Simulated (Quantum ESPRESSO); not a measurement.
# Near-edge structure at the O K edge of HfPbO3 (Pm-3m), part 4 of 4

What does one-electron theory with a core hole give for the O K edge of HfPbO3 (Pm-3m)?

Quantum ESPRESSO 7.5; X-ray absorption near-edge structure, plane-wave PAW LDA, one-electron final states by a Lanczos continued fraction.

So far. Step 11 (Excitation energy, O atom 3): The total-energy difference is 534.22 eV. With the free-atom term of -8.83 eV for this edge, the photon energy is 525.39 eV. Step 14 (Spectrum with HCH, O atom 3): Against the first run the r.m.s. difference is 28 %. A shift of +0.6 eV leaves 14 %. The highest intensity below 16 eV goes from 9.1 eV (2.70) to 9.7 eV (2.34).

### Step 16. Cell with FCH, O atom 3

Level of this step: plane-wave PAW DFT, LDA, scalar-relativistic, self-consistent field (Quantum ESPRESSO).

A smaller cell brings the holes closer; here they are 4.2 Å apart.

Changed against the first core-hole run: supercell atoms from 10 to 5.

scf.in

```
&control
   calculation='scf', prefix='x', pseudo_dir='../pp', outdir='tmp', tprnfor=.true.
/
&system
   ibrav=0, nat=5, ntyp=4, nbnd=26
   ecutwfc=50, ecutrho=360
   occupations='fixed'
   tot_charge=1
/
&electrons
   conv_thr=5.0e-08, electron_maxstep=120
   mixing_beta=0.5
/
ATOMIC_SPECIES
Pb 1.0 Pb.lda-dn-kjpaw.UPF
Hf 1.0 Hf.lda-spn-kjpaw.UPF
O0 1.0 O.lda-n-kjpaw-1sch.UPF
O 1.0 O.lda-n-kjpaw.UPF
CELL_PARAMETERS angstrom
  4.15548100 0.00000000 0.00000000
  0.00000000 4.15548100 0.00000000
  0.00000000 0.00000000 4.15548100
ATOMIC_POSITIONS crystal
Pb   0.00000000 0.00000000 0.00000000
Hf   0.50000000 0.50000000 0.50000000
O0   0.50000000 0.50000000 0.00000000
O    0.50000000 0.00000000 0.50000000
O    0.00000000 0.50000000 0.50000000
K_POINTS automatic
4 4 4 0 0 0
```

Run with:

```bash
$ OMP_NUM_THREADS=1 mpirun --oversubscribe --bind-to none -np 4 pw.x -nk 4 -in scf.in > scf.out
```

The log of the run:

```text
     [... banner and references ...]
[banner, memory and clock lines left out]
using ibrav=0 with symmetry is DISCOURAGED, use correct ibrav instead

     G-vector sticks info

     bravais-lattice index     =            0
     lattice parameter (alat)  =       7.8527  a.u.
     unit-cell volume          =     484.2398 (a.u.)^3
     number of atoms/cell      =            5
     number of atomic types    =            4
     number of electrons       =        44.00
[...]
Forces acting on atoms (cartesian axes, Ry/au):

     atom    1 type  1   force =     0.00000000    0.00000000    0.00000000
     atom    2 type  2   force =     0.00000000    0.00000000    0.00000000
     atom    3 type  3   force =     0.00000000    0.00000000    0.00000000
     atom    4 type  4   force =     0.00000000    0.00000000    0.00000000
     atom    5 type  4   force =     0.00000000    0.00000000    0.00000000

     Total force =     0.000000     Total SCF correction =     0.000000

     XML data file, charge density, pseudopotentials, collected wavefunctions
[key lines of the parts left out:]
!    total energy              =   -1660.59274079 Ry
convergence has been achieved in  11 iterations
```

Wall time 9.7 s (4 MPI ranks of Intel Xeon Platinum 8375C at 2.90GHz (Ice Lake), shared host); peak memory 0.14 GiB.

### Step 17. Spectrum with FCH, O atom 3

Changed against the first core-hole run: supercell atoms from 10 to 5.

xspectra.in

```
&input_xspectra
   calculation='xanes_dipole', edge='K'
   prefix='x', outdir='tmp', xiabs=3, xe0=10.5817
   xonly_plot=.false., x_save_file='xanes.sav'
   xniter=3000, xcheck_conv=20, xerror=0.005
   xcoordcrys=.false., xepsilon(1)=1, xepsilon(2)=0, xepsilon(3)=0
/
&plot
   xnepoint=413, xemin=-10, xemax=45, terminator=.true., cut_occ_states=.true.
   xgamma=0.4
/
&pseudos
   filecore='../O.wfc'
/
&cut_occ
   cut_desmooth=0.1, cut_stepl=0.05, cut_stepu=0.05, cut_ierror=1e-5
/
6 6 6 0 0 0
```

Run with:

```bash
$ OMP_NUM_THREADS=1 mpirun --oversubscribe --bind-to none -np 4 xspectra.x -nk 4 -in xspectra.in > xspectra.out
```

The log of the run:

```text
     [... banner and references ...]
Reading input_file

     calculation: xanes_dipole

     xepsilon  [cartesian coordinates]:   1.000000   0.000000   0.000000

     xonly_plot: FALSE
        => complete calculation: Lanczos + spectrum plot

     filecore (core-wavefunction file): ../O.wfc

     main plot parameters:
        cut_occ_states: TRUE
        gamma_mode:  constant
        -> using xgamma [eV]:  0.40
        xemin [eV]: -10.00
        xemax [eV]:  45.00
        xnepoint:  413
        xe0 [eV]:  10.581700 (energy zero read in input file)

[...]
Results of STEP 1 successfully written in x_save_file
     x_save_file name:
     ->  xanes.sav
     x_save_file version:  2

     ... End STEP 1 ...

     ... Begin STEP 2 ...

     The spectrum is calculated using the following parameters:
        xe0 [eV]:   10.5817
        the occupied states are elimintate from the spectrum
        xemin [eV]: -10.00
        xemax [eV]:  45.00
        xnepoint:  413
        constant broadening parameter [eV]:    0.400
        Core level energy [eV]:  -543.1
         (from electron binding energy of neutral atoms in X-ray data booklet)

     Cross-section successfully written in xanes.dat

     ... End STEP 2 ...

                                END JOB XSpectra
```

Wall time 40 s (4 MPI ranks); peak memory 0.12 GiB; 2.7 min of CPU time.

These settings depart from the first run's and aren't meant as converged.

The scaled spectrum changes by 34 % r.m.s. Another feature, at 8.1 eV (2.27), becomes the highest below 16 eV; the one at 9.1 eV (2.70) is now at 9.3 eV (1.21).

| E (eV) | first run | this run |
| --- | --- | --- |
| -2.0 | 0.06 | 0.05 |
| -0.5 | 0.14 | 0.13 |
| 1.0 | 1.09 | 0.81 |
| 2.5 | 1.18 | 1.64 |
| 4.0 | 0.89 | 0.92 |
| 5.5 | 0.41 | 0.46 |
| 7.0 | 0.94 | 1.07 |
| 8.5 | 1.71 | 1.74 |
| 10.0 | 1.66 | 1.09 |
| 11.5 | 1.00 | 1.11 |
| 13.0 | 0.62 | 0.75 |
| 14.5 | 0.63 | 0.70 |
| 16.0 | 1.34 | 1.33 |
| 17.5 | 0.99 | 0.85 |
| 19.0 | 0.55 | 0.58 |
| 20.5 | 0.33 | 0.36 |
| 22.0 | 0.39 | 0.48 |
| 23.5 | 0.44 | 0.41 |
| 25.0 | 0.60 | 0.63 |
| 26.5 | 0.60 | 0.66 |
| 28.0 | 0.78 | 0.86 |
| 29.5 | 1.02 | 1.22 |
| 31.0 | 1.47 | 1.21 |

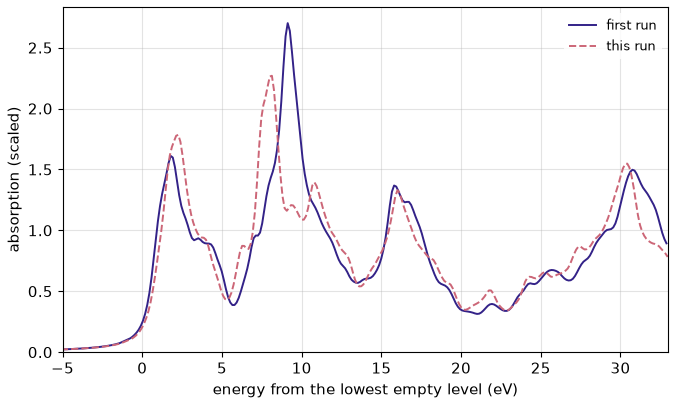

This run beside the first core-hole run.

### Step 18. Supercell with FCH, O atom 3

Another set-up is tried: occupations to [fd, 0.1].

scf.in

```
&control
   calculation='scf', prefix='x', pseudo_dir='../pp', outdir='tmp', tprnfor=.true.
/
&system
   ibrav=0, nat=10, ntyp=4, nbnd=54
   ecutwfc=50, ecutrho=360
   occupations='smearing', smearing='fd', degauss=0.1
   tot_charge=1
/
&electrons
   conv_thr=1.0e-07, electron_maxstep=120
   mixing_beta=0.5
/
ATOMIC_SPECIES
Pb 1.0 Pb.lda-dn-kjpaw.UPF
Hf 1.0 Hf.lda-spn-kjpaw.UPF
O0 1.0 O.lda-n-kjpaw-1sch.UPF
O 1.0 O.lda-n-kjpaw.UPF
CELL_PARAMETERS angstrom
  4.15548100 0.00000000 4.15548100
  0.00000000 4.15548100 4.15548100
  -4.15548100 0.00000000 4.15548100
ATOMIC_POSITIONS crystal
Pb   0.00000000 0.00000000 0.00000000
Pb   0.50000000 0.00000000 0.50000000
Hf   0.25000000 0.50000000 0.75000000
Hf   0.75000000 0.50000000 0.25000000
O0   0.00000000 0.50000000 0.50000000
O    0.50000000 0.50000000 0.00000000
O    0.50000000 0.00000000 0.00000000
O    0.00000000 0.00000000 0.50000000
O    0.00000000 0.50000000 0.00000000
O    0.50000000 0.50000000 0.50000000
K_POINTS automatic
4 4 4 0 0 0
```

Run with:

```bash
$ OMP_NUM_THREADS=1 mpirun --oversubscribe --bind-to none -np 4 pw.x -nk 4 -in scf.in > scf.out
```

The log of the run:

```text
     [... banner and references ...]
[banner, memory and clock lines left out]
using ibrav=0 with symmetry is DISCOURAGED, use correct ibrav instead

     G-vector sticks info

     bravais-lattice index     =            0
     lattice parameter (alat)  =      11.1054  a.u.
     unit-cell volume          =     968.4796 (a.u.)^3
     number of atoms/cell      =           10
     number of atomic types    =            4
[...]
atom    1 type  1   force =     0.00000000    0.00000000   -0.00000000
     atom    2 type  1   force =    -0.00000000   -0.00000000    0.00000000
     atom    3 type  2   force =    -0.00000000    0.00000000    0.06122396
[...]
atom    9 type  4   force =     0.00000000    0.00000000    0.00000000
     atom   10 type  4   force =     0.00000000    0.00000000   -0.00000000

     Total force =     0.086584     Total SCF correction =     0.000157

     XML data file, charge density, pseudopotentials, collected wavefunctions
[key lines of the parts left out:]
!    total energy              =   -3310.23898698 Ry
the Fermi energy is    10.9303 ev
convergence has been achieved in  11 iterations
```

The job ended after 32 s (4 MPI ranks; peak memory 0.25 GiB; 2.1 min of CPU time).

The run finished. A setting was moved off its sound value on purpose, so it serves as a test and not as the result.

The fault put into the input: the smearing is far too wide.

### Step 19. Spectrum with FCH, O atom 3

Another set-up is tried: occupations to [fd, 0.1].

xspectra.in, as its differences from that of step 17:

```diff
@@ -2,3 +2,3 @@
    calculation='xanes_dipole', edge='K'
-   prefix='x', outdir='tmp', xiabs=3, xe0=10.5817
+   prefix='x', outdir='tmp', xiabs=3, xe0=10.2767
    xonly_plot=.false., x_save_file='xanes.sav'
@@ -17,2 +17,2 @@
 /
-6 6 6 0 0 0
+4 4 4 0 0 0
```

Run with:

```bash
$ OMP_NUM_THREADS=1 mpirun --oversubscribe --bind-to none -np 4 xspectra.x -nk 4 -in xspectra.in > xspectra.out
```

The log of the run:

```text
     [... banner and references ...]
Reading input_file

     calculation: xanes_dipole

     xepsilon  [cartesian coordinates]:   1.000000   0.000000   0.000000

     xonly_plot: FALSE
        => complete calculation: Lanczos + spectrum plot

     filecore (core-wavefunction file): ../O.wfc

     main plot parameters:
        cut_occ_states: TRUE
        gamma_mode:  constant
        -> using xgamma [eV]:  0.40
        xemin [eV]: -10.00
        xemax [eV]:  45.00
        xnepoint:  413
        xe0 [eV]:  10.276700 (energy zero read in input file)

[...]
Results of STEP 1 successfully written in x_save_file
     x_save_file name:
     ->  xanes.sav
     x_save_file version:  2

     ... End STEP 1 ...

     ... Begin STEP 2 ...

     The spectrum is calculated using the following parameters:
        xe0 [eV]:   10.2767
        the occupied states are elimintate from the spectrum
        xemin [eV]: -10.00
        xemax [eV]:  45.00
        xnepoint:  413
        constant broadening parameter [eV]:    0.400
        Core level energy [eV]:  -543.1
         (from electron binding energy of neutral atoms in X-ray data booklet)

     Cross-section successfully written in xanes.dat

     ... End STEP 2 ...

                                END JOB XSpectra
```

Wall time 61 s (4 MPI ranks); peak memory 0.19 GiB; 4 min of CPU time.

The run finished. A setting was moved off its sound value on purpose, so it serves as a test and not as the result.

The fault put into the input: the smearing is far too wide.

This run also has another mesh (4×4×4 against 6×6×6), so the 12 % r.m.s. difference can't be laid on the changed setting alone. The highest intensity below 16 eV goes from 9.1 eV (2.70) to 8.9 eV (2.80).

| E (eV) | first run | this run |
| --- | --- | --- |
| -2.0 | 0.06 | 0.06 |
| -0.5 | 0.14 | 0.15 |
| 1.0 | 1.09 | 1.07 |
| 2.5 | 1.18 | 1.35 |
| 4.0 | 0.89 | 0.88 |
| 5.5 | 0.41 | 0.36 |
| 7.0 | 0.94 | 0.81 |
| 8.5 | 1.71 | 1.87 |
| 10.0 | 1.66 | 1.39 |
| 11.5 | 1.00 | 0.88 |
| 13.0 | 0.62 | 0.63 |
| 14.5 | 0.63 | 0.64 |
| 16.0 | 1.34 | 1.31 |
| 17.5 | 0.99 | 0.87 |
| 19.0 | 0.55 | 0.49 |
| 20.5 | 0.33 | 0.35 |
| 22.0 | 0.39 | 0.40 |
| 23.5 | 0.44 | 0.45 |
| 25.0 | 0.60 | 0.65 |
| 26.5 | 0.60 | 0.63 |
| 28.0 | 0.78 | 0.86 |
| 29.5 | 1.02 | 1.13 |
| 31.0 | 1.47 | 1.45 |

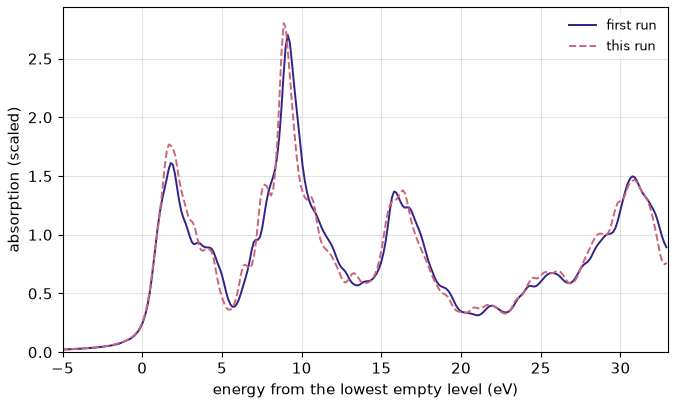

This run beside the first core-hole run.

### Step 20. What the core hole does

Both curves are counted from their own zero, so only the shift of weight within the empty states shows.

| E (eV) | no hole | FCH |
| --- | --- | --- |
| -2.0 | 0.05 | 0.06 |
| -1.0 | 0.09 | 0.10 |
| 0.0 | 0.20 | 0.24 |
| 1.0 | 0.65 | 1.09 |
| 2.0 | 1.62 | 1.55 |
| 3.0 | 1.75 | 0.98 |
| 4.0 | 1.33 | 0.89 |
| 5.0 | 0.90 | 0.66 |
| 6.0 | 0.30 | 0.43 |
| 7.0 | 0.39 | 0.94 |
| 8.0 | 0.60 | 1.40 |
| 9.0 | 1.04 | 2.60 |
| 10.0 | 1.98 | 1.66 |
| 11.0 | 2.14 | 1.15 |
| 12.0 | 1.16 | 0.87 |
| 13.0 | 0.76 | 0.62 |
| 14.0 | 0.55 | 0.60 |
| 15.0 | 0.76 | 0.77 |
| 16.0 | 1.10 | 1.34 |
| 17.0 | 1.22 | 1.17 |
| 18.0 | 0.87 | 0.76 |
| 19.0 | 0.67 | 0.55 |
| 20.0 | 0.34 | 0.35 |
| 21.0 | 0.33 | 0.31 |
| 22.0 | 0.33 | 0.39 |
| 23.0 | 0.30 | 0.35 |
| 24.0 | 0.49 | 0.52 |
| 25.0 | 0.50 | 0.60 |
| 26.0 | 0.48 | 0.66 |
| 27.0 | 0.45 | 0.60 |
| 28.0 | 0.52 | 0.78 |
| 29.0 | 0.66 | 0.99 |
| 30.0 | 0.75 | 1.21 |
| 31.0 | 1.20 | 1.47 |
| 32.0 | 1.25 | 1.23 |

With each curve scaled to its own mean, the area from −2 to 6 eV with the hole is 5.7 against 6.7, and the centre of weight from −1 to 20 eV moves by -0.0 eV (first and strongest maxima below 20 eV: 2.6 eV (2.10), 9.8 eV (2.00) and 10.7 eV (2.26) without the hole, 1.8 eV (1.61), 9.1 eV (2.70) and 15.8 eV (1.37) with it): the weight at the onset falls, probably as the absorber's own filled states drop away from the neighbours' empty ones and mix less with them.

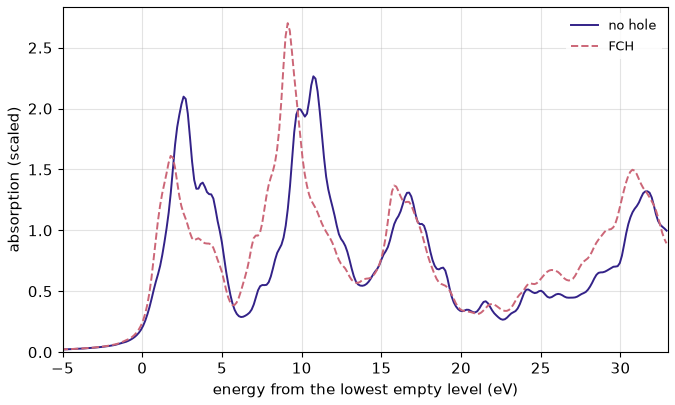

The O K edge with and without the core hole, each from its own zero; the highest intensity below 16 eV lies at 9.1 eV with the hole.

### Step 21. Outcome

```yaml
absorber_and_edge: O K, atom 3 of the ground-state input (counted from 1)
surroundings: 2 Hf at 2.08 Å (linear, site symmetry 4/mmm)
highest_intensity_below_16_ev: 9.1 eV above the zero, height 2.70
photon_energy_of_the_zero_with_the_added_terms: 524.7 eV (raw 533.5 eV; LDA puts this hole about 4 eV below PBE, itself good to a few eV)
```

In words: The O K edge of atom 3, with 2 Hf at 2.08 Å (linear, site symmetry 4/mmm), has its highest intensity of the first 16 eV at 9.1 eV above the zero, near 534 eV in photon energy (LDA puts this hole about 4 eV below PBE, itself good to a few eV), 2.7 times the mean level of the first 20 eV (Lorentzian half width 0.4 eV). With each curve scaled to its own mean, the area from −2 to 6 eV with the hole is 5.7 against 6.7, and the centre of weight from −1 to 20 eV moves by -0.0 eV (first and strongest maxima below 20 eV: 2.6 eV (2.10), 9.8 eV (2.00) and 10.7 eV (2.26) without the hole, 1.8 eV (1.61), 9.1 eV (2.70) and 15.8 eV (1.37) with it): the weight at the onset falls, probably as the absorber's own filled states drop away from the neighbours' empty ones and mix less with them. The neutral-cell energy lies +0.7 eV from the charged-cell zero, a gap made of the charged-cell error and of where the added electron settles. Changing the core hole from full to half alters the shape by 28 % r.m.s., so the choice matters here. A cell with holes 4.2 Å apart changes the curve by 34 % r.m.s. (33 % after the best shift). The holes are only 5.9 Å apart, so the shape is probably not converged with cell size; no larger cell was run here. Lifetime broadening is put in by hand, and intensities beyond about 20 eV depend on it and on the partial waves; weight that the partial waves miss at high energy is lost. The structure is a computed Materials Project entry and may be a hypothetical form.

[Banner, clock and machine lines of the logs are left out without a mark of their own.]

[Logs are printed without paths, hosts, clocks, repeated set-up lines and the standing remarks that a program may print on its own settings, such as how far it seeks lower states.]

[Hosts, paths, dates, database ids (printed as entryN), source tags and the programs' standing remarks are cut or masked in the printed files.]

[Lists of maxima count a maximum above −3 eV only where it reaches 4 % of the highest in the window and stands out from its surroundings by 2 % of it (1.5 % where it reaches 55 %); shoulders and weaker maxima are passed over, and of the rest the first, up to two pre-edge ones and the few strongest are named.]
